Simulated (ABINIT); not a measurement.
LiRh: optical-spectrum calculation (part 1 of 2)

LiRh (P-6m2, 2 atoms in the cell), computed with Kohn-Sham DFT of a periodic cell, LDA, PseudoDojo NC SR LDA v0.4.1 standard, no spin polarisation (ABINIT 10.8.3).

The structure derives from a Materials Project entry.

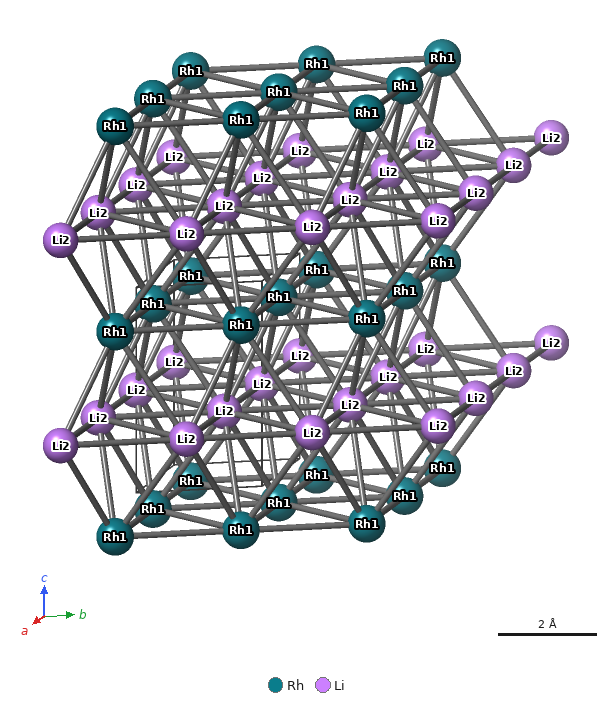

The structure as given in the input (ball-and-stick view of the cell of the calculation, repeated 3 × 3 × 2, seen slightly off an axis; atoms are numbered from 1 in the order of the input). An atom can appear more than once, as a periodic image. Near neighbours in the periodic cell (some may lie outside the picture): Rh has 6 Li at 2.65 Å and 6 Rh at 2.65 Å; Li has 6 Li at 2.65 Å and 6 Rh at 2.65 Å.

**Input file**
```
# Datasets
ndtset 3

# Pseudopotentials
pp_dirpath "./"
pseudos "Rh.upf, Li.upf"

# Structure
acell 3*1.0
rprim
     5.0121214700     0.0000000000     0.0000000000
    -2.5060607350     4.3406245199     0.0000000000
     0.0000000000     0.0000000000     8.1760973845
ntypat 2
znucl 45 3
natom 2
typat 1 2
xred
            2/3            1/3            0.0
            0.0            0.0            1/2

# Plane-wave basis
ecut 40.0

# k points
ngkpt 18 18 10
nshiftk 1
shiftk 0.0 0.0 0.5
istwfk *1

# Exchange and correlation
ixc 7

# Bands and occupations
occopt 3
tsmear 0.2 eV

# SCF cycle
nstep 80

# Output
iomode 3
prteig 0
prtebands 0

# Dataset 1: ground state
nband1 14
tolvrs1 1.0e-12
prtden1 1
prtwf1 0
kptopt1 1

# Dataset 2: empty bands at fixed density
iscf2 -3
getden2 1
nband2 22
nbdbuf2 4
tolwfr2 1.0e-12
nstep2 120
prtden2 0
kptopt2 1

# Dataset 3: wave functions and velocity matrix elements in the full zone
optdriver3 8
wfk_task3 "wfk_optics_fullbz"
getwfk3 2
nband3 18
kptopt3 1
prtevk3 1
inclvkb3 2
```

**File optic.abi**
```
&FILES
 ddkfile_1 = 'runo_DS3_1_EVK.nc',
 ddkfile_2 = 'runo_DS3_2_EVK.nc',
 ddkfile_3 = 'runo_DS3_3_EVK.nc',
 wfkfile = 'runo_DS3_WFK.nc'
/
&PARAMETERS
 broadening = 0.005512,
 domega = 0.002,
 maxomega = 0.8,
 scissor = 0.000000,
 tolerance = 0.002
/
&COMPUTATIONS
 num_lin_comp = 2,
 lin_comp = 11,33,
 num_nonlin_comp = 0
/
```

Hardware: 4 threads of Arm Neoverse V2, 24 GiB of memory available, shared host.

Command:
```bash
mpirun --bind-to none -np 4 abinit run.abi > log 2>&1
optic optic.abi > optic.log 2>&1
```

**What the program printed**
```
.Version 10.8.3 of ABINIT
 DATASET    1 : space group P-6 m 2 (#187); Bravais hP (primitive hexag.)
================================================================================
 Values of the parameters that define the memory need for DATASET  1.
     intxc =       0    ionmov =       0      iscf =       7    lmnmax =       6
     lnmax =       6     mgfft =      48  mpssoang =       3    mqgrid =    3001
     natom =       2  nloc_mem =       1    nspden =       1   nspinor =       1
    nsppol =       1      nsym =      12    n1xccc =    2501    ntypat =       2
    occopt =       3   xclevel =       1
       mpw =        2190          nfft =       43200          nkpt =         185
================================================================================
================================================================================

 DATASET    2 : space group P-6 m 2 (#187); Bravais hP (primitive hexag.)
================================================================================
 Values of the parameters that define the memory need for DATASET  2.
     intxc =       0    ionmov =       0      iscf =      -3    lmnmax =       6
     lnmax =       6     mgfft =      48  mpssoang =       3    mqgrid =    3001
     natom =       2  nloc_mem =       1    nspden =       1   nspinor =       1
    nsppol =       1      nsym =      12    n1xccc =    2501    ntypat =       2
    occopt =       3   xclevel =       1
       mpw =        2190          nfft =       43200          nkpt =         185
================================================================================
================================================================================

 DATASET    3 : space group P-6 m 2 (#187); Bravais hP (primitive hexag.)
================================================================================
 Values of the parameters that define the memory need for DATASET  3.
     intxc =       0    ionmov =       0      iscf =       7    lmnmax =       6
     lnmax =       6     mgfft =      48  mpssoang =       3    mqgrid =    3001
     natom =       2  nloc_mem =       1    nspden =       1   nspinor =       1
    nsppol =       1      nsym =      12    n1xccc =    2501    ntypat =       2
    occopt =       3   xclevel =       1
       mpw =        2190          nfft =       43200          nkpt =         185
================================================================================
================================================================================

--------------------------------------------------------------------------------
------------- Echo of variables that govern the present computation ------------
--------------------------------------------------------------------------------
 -outvars: echo values of preprocessed input variables --------
            acell      1.0000000000E+00  1.0000000000E+00  1.0000000000E+00 Bohr
              amu      1.02905500E+02  6.94100000E+00
             ecut      4.00000000E+01 Hartree
           getden1          0
           getden2          1
           getden3          0
           getwfk1          0
           getwfk2          0
           getwfk3          2
             iscf1          7
             iscf2         -3
             iscf3          7
              ixc           7
           jdtset        1    2    3
                       outvar_i_n : Printing only first  50 k-points.
         kptrlatt       18    0    0      0   18    0      0    0   10
          kptrlen      8.17609738E+01
            natom           2
            nband1         14
            nband2         22
            nband3         18
           nbdbuf1          0
           nbdbuf2          4
           nbdbuf3          0
           ndtset           3
            ngfft          30      30      48
             nkpt         185
            nstep1         80
            nstep2        120
            nstep3         80
             nsym          12
           ntypat           2
                       prtocc : prtvol=0, do not print more k-points.
                       prtocc : prtvol=0, do not print more k-points.
                       prtocc : prtvol=0, do not print more k-points.
           occopt           3
        optdriver1          0
        optdriver2          0
        optdriver3          8
           prtden1          1
           prtden2          0
           prtden3          1
        prtebands           0
           prteig           0
           prtevk1          0
           prtevk2          0
           prtevk3          1
            prtwf1          0
            prtwf2          1
            prtwf3          1
            rprim      5.0121214700E+00  0.0000000000E+00  0.0000000000E+00
                      -2.5060607350E+00  4.3406245199E+00  0.0000000000E+00
                       0.0000000000E+00  0.0000000000E+00  8.1760973845E+00
           shiftk      0.00000000E+00  0.00000000E+00  5.00000000E-01
          spgroup         187
           tolvrs1     1.00000000E-12
           tolvrs2     0.00000000E+00
           tolvrs3     0.00000000E+00
           tolwfr1     0.00000000E+00
           tolwfr2     1.00000000E-12
           tolwfr3     0.00000000E+00
           tsmear      7.34986444E-03 Hartree
            typat      1  2
         wfk_task1          0
         wfk_task2          0
         wfk_task3          7
                       outvars : Printing only first  50 k-points.
           xangst      1.3261502292E+00  7.6565319182E-01  0.0000000000E+00
                       0.0000000000E+00  0.0000000000E+00  2.1633022035E+00
            xcart      2.5060607350E+00  1.4468748400E+00  0.0000000000E+00
                       0.0000000000E+00  0.0000000000E+00  4.0880486923E+00
             xred      6.6666666667E-01  3.3333333333E-01  0.0000000000E+00
                       0.0000000000E+00  0.0000000000E+00  5.0000000000E-01
            znucl       45.00000    3.00000

================================================================================

 chkinp: Checking input parameters for consistency, jdtset=   1.

 chkinp: Checking input parameters for consistency, jdtset=   2.

 chkinp: Checking input parameters for consistency, jdtset=   3.

================================================================================
== DATASET  1 ==================================================================

--- !DatasetInfo
iteration_state: {dtset: 1, }
dimensions: {natom: 2, nkpt: 185, mband: 14, nsppol: 1, nspinor: 1, nspden: 1, mpw: 2190, }
cutoff_energies: {ecut:  40.0, pawecutdg:  -1.0, }
electrons: {nelect:   2.00000000E+01, charge:   0.00000000E+00, occopt:   3.00000000E+00, tsmear:   7.34986444E-03, }
meta: {optdriver: 0, ionmov: 0, optcell: 0, iscf: 7, paral_kgb: 0, }
...

 Exchange-correlation functional for the present dataset will be:
  LDA: Perdew-Wang 92 LSD fit to Ceperley-Alder data - ixc=7
  J.P.Perdew and Y.Wang, PRB 45, 13244 (1992)

 Real(R)+Recip(G) space primitive vectors, cartesian coordinates (Bohr,Bohr^-1):
 R(1)=  5.0121215  0.0000000  0.0000000  G(1)=  0.1995163  0.1151908  0.0000000
 R(2)= -2.5060607  4.3406245  0.0000000  G(2)=  0.0000000  0.2303816  0.0000000
 R(3)=  0.0000000  0.0000000  8.1760974  G(3)=  0.0000000  0.0000000  0.1223077
 Unit cell volume ucvol=  1.7787703E+02 bohr^3
 Angles (23,13,12)=  9.00000000E+01  9.00000000E+01  1.20000000E+02 degrees

 getcut: wavevector=  0.0000  0.0000  0.0000  ngfft=  30  30  48
         ecut(hartree)=     40.000   => boxcut(ratio)=   2.06205

--- Pseudopotential description ------------------------------------------------
- pspini: atom type   1  psp file is ./Rh.upf
  45.00000  17.00000  180309                  znucl, zion, pspdat
12 -1012 2 -1 1530                            pspcod,pspxc,lmax,lloc,mmax
     nproj     2     2     2

- pspini: atom type   2  psp file is ./Li.upf
   3.00000   3.00000  180309                  znucl, zion, pspdat
12 -1012 1 -1 1944                            pspcod,pspxc,lmax,lloc,mmax
     nproj     2     2     0

   4.84146208E+02                                ecore*ucvol(ha*bohr**3)
--------------------------------------------------------------------------------

================================================================================

--- !BeginCycle
iteration_state: {dtset: 1, }
solver: {iscf: 7, nstep: 80, nline: 4, wfoptalg: 0, }
tolerances: {tolvrs: 1.00E-12, }
...

     iter   Etot(hartree)      deltaE(h)  residm     vres2
 ETOT  1  -124.25073245176    -1.243E+02 3.477E-01 8.030E+02
 ETOT  2  -124.14155406313     1.092E-01 6.050E-02 1.939E+03
 ETOT  3  -124.45280726060    -3.113E-01 1.233E-02 8.050E+00
 ETOT  4  -124.45306871715    -2.615E-04 4.080E-03 4.850E+00
 ETOT  5  -124.45341883218    -3.501E-04 1.447E-03 1.708E-01
 ETOT  6  -124.45343513534    -1.630E-05 8.256E-04 3.711E-02
 ETOT  7  -124.45343820376    -3.068E-06 1.756E-04 8.031E-04
 ETOT  8  -124.45343825863    -5.488E-08 6.508E-04 1.690E-06
 ETOT  9  -124.45343825881    -1.762E-10 1.171E-04 7.425E-08
 ETOT 10  -124.45343825882    -6.750E-12 4.742E-04 1.434E-10
 ETOT 11  -124.45343825882    -9.948E-13 7.000E-05 3.450E-13

 At SCF step   11       vres2   =  3.45E-13 < tolvrs=  1.00E-12 =>converged.

 Cartesian components of stress tensor (hartree/bohr^3)
  sigma(1 1)=  2.60976278E-04  sigma(3 2)=  0.00000000E+00
  sigma(2 2)=  2.60976278E-04  sigma(3 1)=  0.00000000E+00
  sigma(3 3)=  1.45687331E-04  sigma(2 1)=  0.00000000E+00
```

Run time: the ABINIT run behind this (2 atoms in its input) needed 90 s (wall time) on 4 MPI ranks of Arm Neoverse V2. The machine was shared with other jobs.
